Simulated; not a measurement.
BaTe

```
Ba Te
1.0
     7.06244    0.00000    0.00000
     0.00000    7.06244    0.00000
     0.00000    0.00000    7.06244
Ba Te
4 4
Cartesian
  0.0000 0.0000 0.0000
  3.5312 3.5312 0.0000
  3.5312 0.0000 3.5312
  0.0000 3.5312 3.5312
  3.5312 0.0000 0.0000
  0.0000 3.5312 0.0000
  0.0000 0.0000 3.5312
  3.5312 3.5312 3.5312
```

Space group Fm-3m.

These are results of an electronic-structure code, DFT, r2SCAN, PAW with the program's default frozen-core files, scalar-relativistic; relaxation of cell and atoms, not measurements.

Q: Predict the valence pseudo-density and electron localisation function between the atoms.

A: Ba–Te (3.53 Å): ρ is about 0.13 e/Å³ halfway; the ELF peaks at about 0.75 in the valence shell of Te, 1.3 Å from its nucleus, and drops to about 0.10 between the two atoms; no localised pair shows between them.

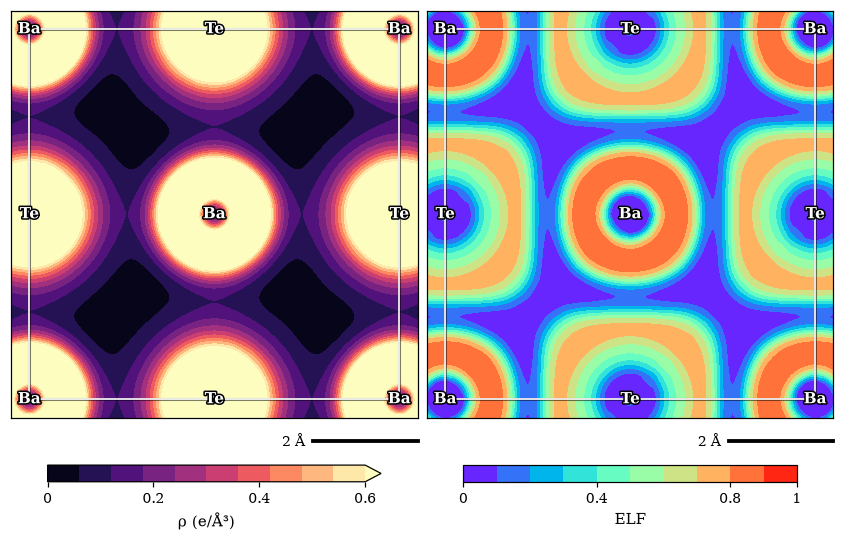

Computed valence pseudo-density and electron localisation function on the (001) plane of the conventional cell, in this order. 

Core electrons are frozen (PAW), and the valence fields are smoothed inside the atomic spheres.

Timing: the r2SCAN relaxation behind this (2 atoms in its input) needed 33 s of wall time on one thread of Arm Neoverse V1, with a peak memory of 0.68 GiB. The command was `dft run input.yaml --threads 1 --pin off --max-ram 3072MiB --backend cpu --events-out ev --progress --plain --runs-dir out`. The host was shared, and the program was a development build.
